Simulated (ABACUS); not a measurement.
## Run report: Zn, band-structure run (part 1 of 2)

The run: band-structure run of Zn (2 atoms in the cell). Method and program: Kohn-Sham DFT of a periodic cell, HLE16, unnamed-code NC PBE, no spin polarisation (ABACUS 3.10.1).

The structure derives from an entry of the Crystallography Open Database. It belongs to a series of runs on one base structure; here: bands on the converged density.

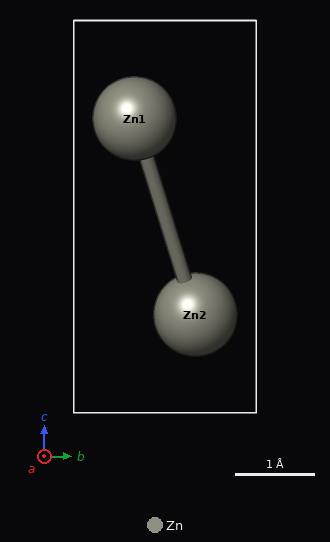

*The structure (ball-and-stick view of the cell of the calculation, along the a axis; atoms are numbered from 1 in the order of the input).*

Near neighbours in the crystal (not all of them lie inside the picture): Zn has 12 Zn at 2.67 to 2.92 Å.

## The input
```
INPUT_PARAMETERS
suffix              Zn
calculation         nscf
basis_type          pw
pseudo_dir          ./
symmetry            -1
dft_functional      GGA_XC_HLE16
ecutwfc             84.0
pseudo_rcut         10
nspin               1
nbands              30
ks_solver           dav
smearing_method     fd
smearing_sigma      0.00367493
scf_thr             1e-08
scf_nmax            100
mixing_type         broyden
mixing_beta         0.7
init_chg            file
pw_diag_thr         1e-07
out_band            1
kpar                4
```

## File STRU
```
ATOMIC_SPECIES
Zn 65.3800 Zn.upf

LATTICE_CONSTANT
1.8897261246

LATTICE_VECTORS
2.6700000000 0.0000000000 0.0000000000
-1.3350000000 2.3122878281 0.0000000000
0.0000000000 0.0000000000 4.9660000000

ATOMIC_POSITIONS
Direct

Zn
0.0
2
0.6666666667 0.3333333333 0.7500000000 1 1 1
0.3333333333 0.6666666667 0.2500000000 1 1 1
```

## File KPT
```
K_POINTS
12
Line
0.00000000 0.00000000 0.00000000 10 // G
0.50000000 0.00000000 0.00000000 10 // M
0.33333333 0.33333333 0.00000000 10 // K
0.00000000 0.00000000 0.00000000 10 // G
0.00000000 0.00000000 0.50000000 10 // A
0.50000000 0.00000000 0.50000000 10 // L
0.33333333 0.33333333 0.50000000 10 // H
0.00000000 0.00000000 0.50000000 1 // A
0.50000000 0.00000000 0.50000000 10 // L
0.50000000 0.00000000 0.00000000 1 // M
0.33333333 0.33333333 0.00000000 10 // K
0.33333333 0.33333333 0.50000000 1 // H
```

Run on 4 threads of Intel Xeon (Granite Rapids), 16 GiB of memory available, shared host.

Launched with:
```bash
OMP_NUM_THREADS=1 mpirun -np 4 abacus > log
```

## Output
```
ABACUS v3.10.1

               Atomic-orbital Based Ab-initio Computation at UStc

 ------------------------------------------------------------------------------------

 READING GENERAL INFORMATION
                           global_out_dir = OUT.Zn/
                           global_in_card = INPUT
                               pseudo_dir = ./
                              orbital_dir =
                                    DSIZE = 4
                                    GSIZE = 1

 READING UNITCELL INFORMATION
                                    ntype = 1
                  lattice constant (Bohr) = 1.88973
              lattice constant (Angstrom) = 1

 READING ATOM TYPE 1
                               atom label = Zn
                      L=0, number of zeta = 1
                      L=1, number of zeta = 1
                      L=2, number of zeta = 1
             number of atom for this type = 2

                        TOTAL ATOM NUMBER = 2
DIRECT COORDINATES
    atom                   x                   y                   z     mag                  vx                  vy                  vz
taud_Zn1            0.6666666667        0.3333333333        0.7500000000  0.0000        0.0000000000        0.0000000000        0.0000000000
taud_Zn2            0.3333333333        0.6666666667        0.2500000000  0.0000        0.0000000000        0.0000000000        0.0000000000

                          Volume (Bohr^3) = 206.898
                             Volume (A^3) = 30.6591

 Lattice vectors: (Cartesian coordinate: in unit of a_0)
                +2.67                  +0                  +0
               -1.335            +2.31229                  +0
                   +0                  +0              +4.966
 Reciprocal vectors: (Cartesian coordinate: in unit of 2 pi/a_0)
            +0.374532           +0.216236                  -0
                   -0           +0.432472                  -0
                   +0                  -0           +0.201369
 The esolver type has been set to : ksdft_pw

                PAO radial cut off (Bohr) = 10

 Read in pseudopotential file is Zn.upf
                     pseudopotential type = NC
          exchange-correlation functional = PBE
                 nonlocal core correction = 1
                        valence electrons = 20
                                     lmax = 3
                           number of zeta = 4
                     number of projectors = 7
                           L of projector = 0
                           L of projector = 0
                           L of projector = 1
                           L of projector = 1
                           L of projector = 2
                           L of projector = 2
                           L of projector = 3
 XC functional updated to : GGA_XC_HLE16
          exchange-correlation functional = GGA_XC_HLE16
     initial pseudo atomic orbital number = 20

 SETUP THE ELECTRONS NUMBER
            electron number of element Zn = 20
      total electron number of element Zn = 40
            AUTOSET number of electrons:  = 40
                           occupied bands = 20
                                   NBANDS = 30
                                   NLOCAL = 18

%%%%%%%%%%%%%%%%%%%%%%%%%%%%%%%%%%%%%%%%%%%%%%%%%%%%%%%%%%%%%%%%%%%%%%%%%%%%%%%%%%%%%%%%%%%%%%%%%%%%%%%%%%
 Warning: the number of valence electrons in pseudopotential > 12 for Zn: [Ar] 3d10 4s2
 Pseudopotentials with additional electrons can yield (more) accurate outcomes, but may be less efficient.
 If you're confident that your chosen pseudopotential is appropriate, you can safely ignore this warning.
%%%%%%%%%%%%%%%%%%%%%%%%%%%%%%%%%%%%%%%%%%%%%%%%%%%%%%%%%%%%%%%%%%%%%%%%%%%%%%%%%%%%%%%%%%%%%%%%%%%%%%%%%%

 SETUP THE PLANE WAVE BASIS
 energy cutoff for charge/potential (unit:Ry) = 336
            fft grid for charge/potential = [ 30, 30, 60 ]
                        fft grid division = [ 1, 1, 1 ]
        big fft grid for charge/potential = [ 30, 30, 60 ]
                                     nbxx = 54000
                                     nrxx = 54000

 SETUP PLANE WAVES FOR CHARGE/POTENTIAL
                    number of plane waves = 21517
                         number of sticks = 583

 PARALLEL PW FOR CHARGE/POTENTIAL
     PROC   COLUMNS(POT)             PW
        1            583          21517
 --------------- sum -------------------
        1            583          21517
                            number of |g| = 1091
                                  max |g| = 30.3778
                                  min |g| = 0

----------- Double Check Mixing Parameters Begin ------------
mixing_type: broyden
mixing_beta: 0.7
mixing_gg0: 1
mixing_gg0_min: 0.1
mixing_ndim: 8
----------- Double Check Mixing Parameters End ------------

 SETUP K-POINTS
                                    nspin = 1
                                   nkstot = 93
K-POINTS DIRECT COORDINATES
 KPOINTS    DIRECT_X    DIRECT_Y    DIRECT_Z  WEIGHT
       1  0.00000000  0.00000000  0.00000000  1.0000
       2  0.05000000  0.00000000  0.00000000  1.0000
       3  0.10000000  0.00000000  0.00000000  1.0000
       4  0.15000000  0.00000000  0.00000000  1.0000
       5  0.20000000  0.00000000  0.00000000  1.0000
       6  0.25000000  0.00000000  0.00000000  1.0000
       7  0.30000000  0.00000000  0.00000000  1.0000
       8  0.35000000  0.00000000  0.00000000  1.0000
       9  0.40000000  0.00000000  0.00000000  1.0000
      10  0.45000000  0.00000000  0.00000000  1.0000
      11  0.50000000  0.00000000  0.00000000  1.0000
      12  0.48333333  0.03333333  0.00000000  1.0000
      13  0.46666667  0.06666667  0.00000000  1.0000
      14  0.45000000  0.10000000  0.00000000  1.0000
      15  0.43333333  0.13333333  0.00000000  1.0000
      16  0.41666666  0.16666666  0.00000000  1.0000
      17  0.40000000  0.20000000  0.00000000  1.0000
      18  0.38333333  0.23333333  0.00000000  1.0000
      19  0.36666666  0.26666666  0.00000000  1.0000
      20  0.35000000  0.30000000  0.00000000  1.0000
      21  0.33333333  0.33333333  0.00000000  1.0000
      22  0.30000000  0.30000000  0.00000000  1.0000
      23  0.26666666  0.26666666  0.00000000  1.0000
      24  0.23333333  0.23333333  0.00000000  1.0000
      25  0.20000000  0.20000000  0.00000000  1.0000
      26  0.16666666  0.16666666  0.00000000  1.0000
      27  0.13333333  0.13333333  0.00000000  1.0000
      28  0.10000000  0.10000000  0.00000000  1.0000
      29  0.06666667  0.06666667  0.00000000  1.0000
      30  0.03333333  0.03333333  0.00000000  1.0000
[... 63 further k points ...]

           k-point number in this process = 24
       minimum distributed K point number = 23

[... K-POINTS CARTESIAN COORDINATES: 24 rows ...]

[... K-POINTS DIRECT COORDINATES: 24 rows ...]

 SETUP PLANE WAVES FOR WAVE FUNCTIONS
     energy cutoff for wavefunc (unit:Ry) = 84
              fft grid for wave functions = [ 30, 30, 60 ]
                    number of plane waves = 3413
                         number of sticks = 169

 PARALLEL PW FOR WAVE FUNCTIONS
     PROC   COLUMNS(POT)             PW
        1            169           3413
 --------------- sum -------------------
        1            169           3413

 SETUP NONLOCAL PSEUDOPOTENTIALS IN PLANE WAVE BASIS
 Zn non-local projectors:
 projector 1 L=0
 projector 2 L=0
 projector 3 L=1
 projector 4 L=1
 projector 5 L=2
 projector 6 L=2
 projector 7 L=3
      TOTAL NUMBER OF NONLOCAL PROJECTORS = 50

 Init Non-Local PseudoPotential table :
 Init Non-Local-Pseudopotential done.

                                     npwx = 2715

 Make real space PAO into reciprocal space.
       max mesh points in Pseudopotential = 1001
     dq(describe PAO in reciprocal space) = 0.01
                                    max q = 1104

 number of pseudo atomic orbitals for Zn is 4
WARNING: norm of atomic wavefunction # 4 of atomic type Zn is 0.999966, renormalized

 -------------------------------------------
 NONSELF-CONSISTENT
 -------------------------------------------
                                 init_chg = file
 try to read charge from file
 Read in the charge density: OUT.Zn//Zn-CHARGE-DENSITY.restart

 PW ALGORITHM --------------- ION=   1  ELEC=   1--------------------------------
 k(1/93) Iter steps (avg)=36 threshold=1e-07
 k(2/93) Iter steps (avg)=11 threshold=1e-07
 k(3/93) Iter steps (avg)=11 threshold=1e-07
 k(4/93) Iter steps (avg)=11 threshold=1e-07
 k(5/93) Iter steps (avg)=11 threshold=1e-07
 k(6/93) Iter steps (avg)=11 threshold=1e-07
 k(7/93) Iter steps (avg)=10 threshold=1e-07
 k(8/93) Iter steps (avg)=11 threshold=1e-07
 k(9/93) Iter steps (avg)=12 threshold=1e-07
 k(10/93) Iter steps (avg)=11 threshold=1e-07
 k(11/93) Iter steps (avg)=10 threshold=1e-07
 k(12/93) Iter steps (avg)=11 threshold=1e-07
 k(13/93) Iter steps (avg)=12 threshold=1e-07
 k(14/93) Iter steps (avg)=12 threshold=1e-07
 k(15/93) Iter steps (avg)=13 threshold=1e-07
 k(16/93) Iter steps (avg)=12 threshold=1e-07
 k(17/93) Iter steps (avg)=13 threshold=1e-07
 k(18/93) Iter steps (avg)=13 threshold=1e-07
 k(19/93) Iter steps (avg)=13 threshold=1e-07
 k(20/93) Iter steps (avg)=13 threshold=1e-07
 k(21/93) Iter steps (avg)=13 threshold=1e-07
 k(22/93) Iter steps (avg)=14 threshold=1e-07
 k(23/93) Iter steps (avg)=17 threshold=1e-07
 k(24/93) Iter steps (avg)=12 threshold=1e-07
[... levels at 24 k points of this process ...]

 Density error is 0.00000000000
                          Error Threshold = 1.00000000000e-07
----------------------------------------------------------
     Energy           Rydberg                 eV
```
